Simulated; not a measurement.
# Formation energy and levels of the substitutional impurity Se_F in InF3 (R-3c)

Wanted: the transition levels of a substitutional impurity in InF3 (R-3c), from a cell of 64 host atoms with 1 F taken out and 1 Se put in.

Method: place-levels on PBEsol runs: charge-transition levels and formation energies with image-charge correction and potential alignment at the atomic sites.

## Step 1: Starting point

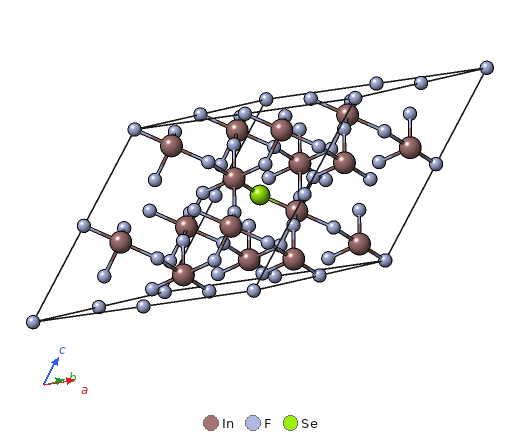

Start, viewed from a free direction; indium brown, fluorine light blue, selenium green. Bonds to atoms that aren't drawn are left out. Some periodic images of atoms are drawn too.

The cell holds 64 atoms: 16 In, 47 F and 1 Se. Its edges and angles: a = 11.500 Å, b = 11.500 Å, c = 11.500 Å, α = 55.9°, β = 55.9°, γ = 55.9°. It derives from InF3 (space group R-3c). Nearest the centre at fractional (0.313, 0.437, 0.625): Se16 at 0.00 Å, In57 at 2.08 Å, In10 at 2.08 Å, F12 at 2.93 Å, F36 at 2.93 Å, F11 at 2.93 Å, F19 at 2.93 Å, F30 at 2.95 Å.

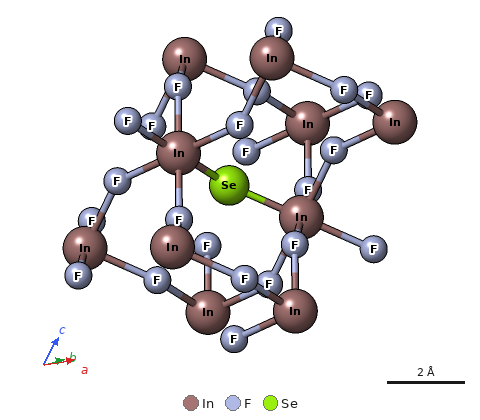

The atoms within 5 Å of the centre.

Known beforehand: the electronic dielectric constant, (2.34, 2.34, 2.39), and the static one, (6.02, 6.02, 6.89), from a response run on this crystal (DFPT, PBEsol) at that run's own cell.

The cell's shortest repeat is 10.8 Å.

## Step 2: Charge states

Levels follow from differences of total energies between charge states, each relaxed by itself.

Random displacements of about 0.05 Å break the site symmetry at the start, so that the relaxation can reach a distorted minimum if there is one. Forces are taken at one point at (¼, ¼, ¼). The cell holds 1 electron more than the neutral one, with a uniform background that keeps it neutral on the whole.

The sampling was tested on the host first: at the k-points planned (1x1x1 shifted 0.25 0.25 0.25) its energy lies 0.001 eV an atom from the dense-mesh value, under the bound of 0.02 eV set for this test; that bounds the host's error, not the defect's.

One of the inputs; charge, spin and start change from state to state.

Input file qm1.relax/input.yaml:

```yaml
crystal:
  lattice:
    - [5.39353936, 3.1139614, 9.66800456]
    - [-5.39353936, 3.1139614, 9.66800456]
    - [0.0, -6.2279228, 9.66800456]
  atoms:
    - { symbol: In, position: [0.0, 0.0, 0.0] }
    - { symbol: In, position: [0.25, 0.25, 0.25] }
[... 7 atom lines left out ...]
    - { symbol: In, position: [0.25, 0.25, 0.75] }
    - { symbol: F, position: [0.43667034, 0.125, 0.81332966] }
    - { symbol: F, position: [0.125, 0.31332966, 0.93667034] }
[... 1 atom line left out ...]
    - { symbol: F, position: [0.375, 0.18667034, 0.56332966] }
    - { symbol: F, position: [0.06332966, 0.375, 0.68667034] }
    - { symbol: Se, position: [0.31332966, 0.43667034, 0.625] }
    - { symbol: In, position: [0.0, 0.5, 0.0] }
    - { symbol: In, position: [0.25, 0.75, 0.25] }
    - { symbol: F, position: [0.43667034, 0.625, 0.31332966] }
    - { symbol: F, position: [0.125, 0.81332966, 0.43667034] }
    - { symbol: F, position: [0.18667034, 0.56332966, 0.375] }
[... 3 atom lines left out ...]
    - { symbol: In, position: [0.0, 0.5, 0.5] }
    - { symbol: In, position: [0.25, 0.75, 0.75] }
[... 2 atom lines left out ...]
    - { symbol: F, position: [0.18667034, 0.56332966, 0.875] }
    - { symbol: F, position: [0.375, 0.68667034, 0.56332966] }
[... 5 atom lines left out ...]
    - { symbol: F, position: [0.625, 0.31332966, 0.43667034] }
[... 10 atom lines left out ...]
    - { symbol: F, position: [0.56332966, 0.375, 0.68667034] }
[... 5 atom lines left out ...]
    - { symbol: F, position: [0.68667034, 0.56332966, 0.375] }
[... 3 atom lines left out ...]
    - { symbol: In, position: [0.5, 0.5, 0.5] }
[... 1 atom line left out ...]
    - { symbol: F, position: [0.93667034, 0.625, 0.81332966] }
[... 4 atom lines left out ...]
    - { symbol: F, position: [0.81332966, 0.93667034, 0.625] }
  host:
    repeats: [2, 2, 2]
    atoms:
      - { symbol: In, position: [0.0, 0.0, 0.0] }
      - { symbol: In, position: [0.5, 0.5, 0.5] }
      # ... 6 more atoms of the perfect host
total_charge: -1
basis:
  ecutwfc: 420
  xc_grid: 2
hamiltonian:
  xc: pbesol
kpoints:
  mp_grid: { grid: [1, 1, 1], shift: [0.25, 0.25, 0.25] }
scf:
  occupations: { method: fixed }
  max_iter: 60
output:
  forces: true
  charged_corrections:
    epsilon: [2.34, 2.34, 2.39]
    static_epsilon: [6.02, 6.02, 6.89]
    defect_position: [0.31333, 0.43667, 0.625]
relax:
  f_tol: 0.02
  max_steps: 80
  random_displacement: { amplitude: 0.05, seed: 9400 }
checkpoint:
  write: "../qm1.relax.run"
  compress: false
  write_wavefunctions: true
  write_every: 100000
```

The run is started by

```bash
$ dft run input.yaml --threads 4 --pin off --max-ram 7536MiB --backend cpu --events-out ev --progress --plain --runs-dir out
```

The relaxed structure is kept and the sampling changed to a 2×2×2 shifted mesh.

The run of this state that the levels use, under PBEsol:

Input file qm1.point/input.yaml:

```yaml
crystal:
  checkpoint: "../qm1.relax.run"
  host: checkpoint
total_charge: -1
basis:
  ecutwfc: 420
  xc_grid: 2
hamiltonian:
  xc: pbesol
kpoints:
  mp_grid: { grid: [2, 2, 2], shift: [0.5, 0.5, 0.5] }
scf:
  occupations: { method: fermi_dirac, width: 0.01 }
  max_iter: 60
output:
  forces: true
  eigenvalues: true
  charged_corrections:
    epsilon: [2.34, 2.34, 2.39]
    static_epsilon: [6.02, 6.02, 6.89]
    defect_position: [0.31333, 0.43667, 0.625]
  eigenstates: { localisation: true }
  populations: true
  band_densities: [{ bands: [v1, v1] }, { bands: [c1, c1] }]
  write_density: true
  write_potential: true
  volumetric_format: npy
checkpoint:
  read: "../qm1.relax.run"
  write: "../qm1.point.run"
  compress: false
  write_wavefunctions: false
  write_every: 100000
```

Relaxations under PBEsol at one point at (¼, ¼, ¼); times on 4 threads of Arm Neoverse V1, shared host:

```csv
charge,moment (μB),occupations,outcome,steps,largest displacement against the far atoms (Å),time
−1,0,fixed,converged,8,0.92,2.2 min
0,1,fixed,converged,8,0.87,4.4 min
```

Single points under PBEsol at a 2×2×2 shifted mesh; times on 4 threads of Arm Neoverse V1, shared host:

```csv
charge,moment (μB),occupations,outcome,time
−1,0,fermi-dirac,converged,2.5 min
0,1,fermi-dirac,converged,4 min
```

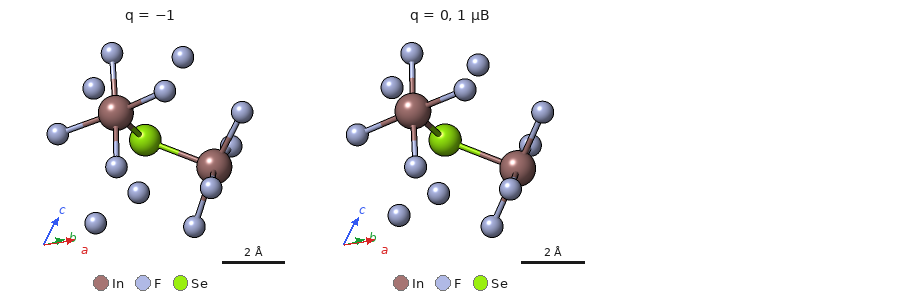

The structures near the centre after relaxation with PBEsol, by charge. Bonds to atoms that aren't drawn are left out.

Distances (Å) from Se16 to the nearest atoms after relaxation with PBEsol:

```csv
charge,moment (μB),1.,2.,3.,4.,5.,6.
−1,0,In 2.49,In 2.49,F 2.92,F 2.92,F 3.13,F 3.13
0,1,In 2.56,In 2.56,F 2.83,F 2.83,F 2.93,F 2.93
```

## Step 3: place-levels, PBEsol

A charged cell interacts with its images and the background, and its potential has another zero than the host's. place-levels removes the first by a point-charge model, screened by the static dielectric constant since the ions have relaxed around the charge, and the second by comparing potentials at atoms far from the defect.

The host is a run of the defect-free crystal in the same cutoffs, grids and k-points, so that basis and sampling errors cancel in part in the differences. The host is run in a cell of 8 atoms on a matching mesh. Its band edges are searched through the zone by a band path, so the gap is smaller than, or equal to, that on the mesh. Chemical potentials are energies per atom of F (F2 molecule) and Se (trigonal (grey) selenium), run with the same functional and cutoff.

Input file levels.point.yaml:

```yaml
host:
  run: host.point.run
states: [qm1.point.run, q0_M1.point.run]
geometry_from:
  qm1.point.run: qm1.relax.run
  q0_M1.point.run: q0_M1.relax.run
  host.point.run: host.relax.run
chemical_potentials:
  F:
    energy: -797.642924
    dataset: <sha256 of the dataset>
  Se:
    energy: -5424.207155
    dataset: <sha256 of the dataset>
epsilon: [2.34, 2.34, 2.39]
static_epsilon: [6.02, 6.02, 6.89]
vertical:
  - { from: qm1.point.run, to: qm1.point_neutral.run }
```

The run is started by

```bash
$ dft place-levels levels.point.yaml -- --threads 4 --pin off --max-ram 7536MiB
```

Numbers of over 12 decimals in the logs are rounded to 6 here.

Output:

```text
[... repeated set-up lines and file paths are left out, and long positions are rounded to six places ...]
(0/-1) 3.441 eV above the valence edge, 0.733 eV under the conduction edge
formation energy of charge 0: +4.602 eV with the Fermi level at the valence edge
formation energy of charge -1: +8.043 eV with the Fermi level at the valence edge
vertical -1 to 0: no energy, since no alignment is typed
  the change from vertical[0].from (qm1.point.run) to vertical[0].to (qm1.point_neutral.run): by its potential at epsilon [2.34, 2.34, 2.39] it stands at 0.247 0.504 0.625, with an rms radius of about 1.9 Å (1.0 1.0 1.3 Å across the planes of the cell's [...]
  edges by pbesol, gap 4.173 eV; the host is sampled to repeats of 21.57 Å
  the defect's cells are sampled to repeats of 21.57 Å, like sampling
  charge 0: +0.000 eV for its dipole among its images, +0.000 omitted
  charge -1: -131470.8355 eV with its correction of -0.015 eV, at epsilon [6.02, 6.02, 6.89], aligned at sites: +0.3478 eV, mean over 25 atomic sites at or beyond 5.39 Å from the defect at [0.3133, 0.4367, 0.6250], with +0.000000 for the charge's moments and [...]
  of states[1] (q0_M1.point.run): its displacements don't fall off away from the defect: farther atoms stand 0.049 Å off the host's places. [...]
  of states[0] (qm1.point.run): its displacements don't fall off away from the defect: farther atoms stand 0.062 Å off the host's places. [...]
  of vertical[0].from (qm1.point.run): its displacements don't fall off away from the defect: farther atoms stand 0.062 Å off the host's places. [...]
  of vertical[0].to (qm1.point_neutral.run): its displacements don't fall off away from the defect: farther atoms stand 0.062 Å off the host's places. [...]
```

Run time: 0.22 s. Hardware: 4 threads of Arm Neoverse V1, shared host.

Under PBEsol the gap is 4.17 eV, (0/−1) 3.44 eV.

Levels between the charges placed, in eV above the valence top:

```csv
,gap (eV),(0/−1)
PBEsol,4.17,3.44
```

Corrections by state:

```csv
charge,moment (μB),image terms and alignment (eV),band filling (eV),ε used,"over the lowest of its charge, as the program ranks them, band filling apart (eV)"
0,1.0,0.000,-,-,0.000
−1,0.0,-0.015,-,"principal values (6.02, 6.02, 6.89)",0.000
```

The charged structures listed were also run neutral, and place-levels reads from each pair, by the potential or the spins, how wide the charge is by which they differ; that can be the carrier of either run.

```csv
charge,rms radius (Å),spread where it is widest against the cell (Å),wide from (Å),reading
−1,1.9,1.34,1.54,narrow
```

The neutral runs of these pairs need not share the spin of the lowest neutral state, and very wide values only mean spread over the cell.

From the program's caveats on the states, each cut to its opening words:

- charge 0 (1 μB): its displacements don't fall off away from the defect: farther atoms stand 0.049 Å off the host's places
- charge −1: its displacements don't fall off away from the defect: farther atoms stand 0.062 Å off the host's places

Chemical potentials of the elements' reference phases, run alike. Formation energy by charge state (elemental references; gap 4.17 eV):

```csv
charge,at valence top (eV),at conduction bottom (eV),correction included (eV)
0,4.60,4.60,0.00
−1,8.04,3.87,-0.01
```

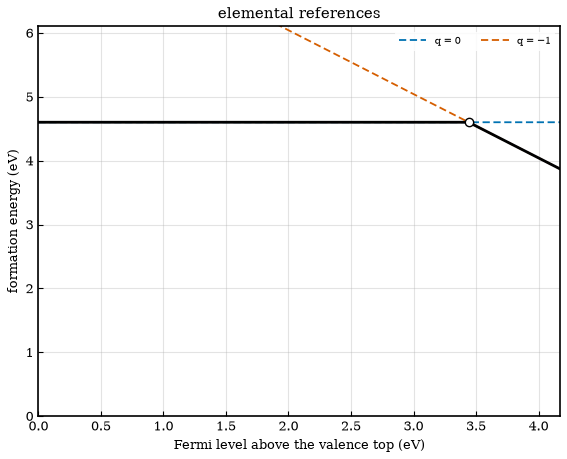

Formation energy against Fermi level; the thick line follows the lowest charge state and circles mark the transition levels.

The charge transition levels (eV, zero at the valence-band top of the host):

```csv
,conduction bottom,valence top
Se_F,4.17,0.00
```

```csv
,level,energy (eV)
Se_F,(0/−1),3.44
```

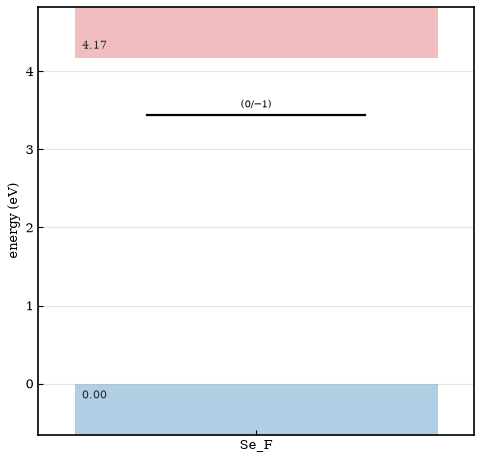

Charge transition levels. Shaded: valence and conduction bands.

## Step 4: Effect of the sampling

The relaxations' own energies give the levels at their sampling, for comparison.

Input file levels.relax_mesh.yaml:

```yaml
host:
  run: host.relax.run
states: [qm1.relax.run, q0_M1.relax.run]
chemical_potentials:
  F:
    energy: -797.642924
    dataset: <sha256 of the dataset>
  Se:
    energy: -5424.207155
    dataset: <sha256 of the dataset>
```

The run is started by

```bash
$ dft place-levels levels.relax_mesh.yaml -- --threads 4 --pin off --max-ram 7536MiB
```

Output:

```text
(0/-1) 3.447 eV above the valence edge, 0.726 eV under the conduction edge
formation energy of charge 0: +4.620 eV with the Fermi level at the valence edge
formation energy of charge -1: +8.066 eV with the Fermi level at the valence edge
  edges by pbesol, gap 4.172 eV; the host is sampled to repeats of 10.79 Å
[... the lines on each state left out ...]
```

Wall time 0.09 s (4 threads).

Levels between neighbouring charges, in eV above the valence top:

```csv
,gap (eV),(0/−1)
"one point at (¼, ¼, ¼)",4.17,3.45
a 2×2×2 shifted mesh,4.17,3.44
```

Going from one point at (¼, ¼, ¼) to a 2×2×2 shifted mesh moves the levels that carry no band-filling term by up to 0.01 eV and formation energies against the elements by up to 0.02 eV.

## Step 5: place-levels, r2SCAN

r2SCAN on the same structure is run to see how far the result rests on the functional, though not on the errors that semilocal functionals share; the sampling changes too, to one point at (¼, ¼, ¼), so differences hold both changes.

Input file qm1.r2scan/input.yaml:

```yaml
crystal:
  checkpoint: "../qm1.relax.run"
  host: checkpoint
total_charge: -1
basis:
  ecutwfc: 500
  xc_grid: 2
hamiltonian:
  xc: r2scan
kpoints:
  mp_grid: { grid: [1, 1, 1], shift: [0.25, 0.25, 0.25] }
scf:
  occupations: { method: fermi_dirac, width: 0.01 }
  max_iter: 60
output:
  forces: true
  eigenvalues: true
  charged_corrections:
    epsilon: [2.34, 2.34, 2.39]
    static_epsilon: [6.02, 6.02, 6.89]
    defect_position: [0.31333, 0.43667, 0.625]
checkpoint:
  write: "../qm1.r2scan.run"
  compress: false
  write_wavefunctions: false
  write_every: 100000
```

The job ended after 45 s (4 threads; peak memory 2.8 GiB).

Input file levels.r2scan.yaml:

```yaml
host:
  run: host.r2scan.run
states: [qm1.r2scan.run, q0_M1.r2scan.run]
geometry_from:
  qm1.r2scan.run: qm1.relax.run
  q0_M1.r2scan.run: q0_M1.relax.run
  host.r2scan.run: host.relax.run
chemical_potentials:
  F:
    energy: -806.855705
    dataset: <sha256 of the dataset>
  Se:
    energy: -5478.126621
    dataset: <sha256 of the dataset>
```

The run is started by

```bash
$ dft place-levels levels.r2scan.yaml -- --threads 4 --pin off --max-ram 7536MiB
```

Output:

```text
(0/-1) 3.979 eV above the valence edge, 1.117 eV under the conduction edge
formation energy of charge 0: +4.822 eV with the Fermi level at the valence edge
formation energy of charge -1: +8.801 eV with the Fermi level at the valence edge
  edges by r2scan, gap 5.096 eV; the host is sampled to repeats of 10.79 Å
[... the lines on each state left out ...]
```

Wall time 0.15 s (4 threads).

Under r2SCAN the gap is 5.10 eV, (0/−1) 3.98 eV.

## Step 6: Cost and result

Levels between neighbouring charges, in eV above each run's own valence top:

```csv
,gap (eV),(0/−1),CPU time a state at this stage (restarts are quicker than cold starts)
"PBEsol, 2×2×2 shifted mesh",4.17,3.44,12 min
"r2SCAN on PBEsol structures, (¼, ¼, ¼)",5.10,3.98,5.6 min
```

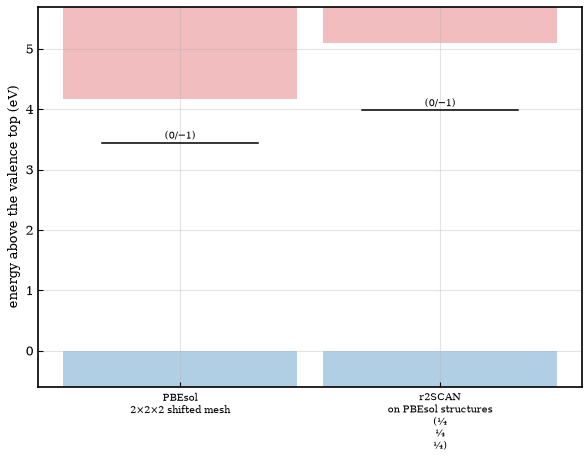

Levels between stable charges at each rung, each against its own band edges (shaded).

## Step 7: Results

```
gap of the host                                                             : 4.17 eV (PBEsol)
level (0/minus 1)                                                           : 3.44 eV above the valence top
lowest of the charges placed, just above the valence top (0.02 eV)          : 0
lowest of the charges placed, just below the conduction bottom (0.02 eV)    : −1
lowest formation energy at mid-gap of the charges run, elemental references : 4.60 eV
```

In words: Of the charges placed (−1 and 0), the lowest changes at 3.44 eV (0/−1) above the valence top, in a gap of 4.17 eV. Charges above 0 and below −1 were not placed, so these runs say nothing of levels that involve them. States placed: 0 at 1 μB; −1 at 0 μB. Other spin states or structures, where not listed, weren't placed. At charge −1 and 0 the atom put in ends up to 0.9 Å from its starting place, so the name tells the start alone and the levels can join different sites. Se is taken at its element; compounds, which aren't counted here, bound the chemical potentials and would shift these formation energies. Going from one point at (¼, ¼, ¼) to a 2×2×2 shifted mesh moves the levels that carry no band-filling term by up to 0.01 eV and formation energies against the elements by up to 0.02 eV. Keep in mind: PBEsol makes the gap too small and tends to spread out bound carriers; where a gas molecule sets a chemical potential or the host's formation energy, its binding is uncorrected; spin–orbit coupling, which can matter with heavy atoms, is left out.

[Logs are printed without paths, hosts, clocks, repeated set-up lines and the standing remarks that a program may print on its own settings, such as how far it seeks lower states.]

[Hosts, paths, dates, database ids (printed as entryN), source tags and the programs' standing remarks are cut or masked in the printed files.]

[Where a table of states has a column of steps, it counts the stored structures, which are thinned; the runs took as many ionic steps or more.]

[A defect's name tells the site on which it was built; relaxed atoms can leave that site.]

[For some hosts the program warned that the k-mesh of the response run may be too coarse for force constants and the static dielectric constant; such warnings are not shown here.]
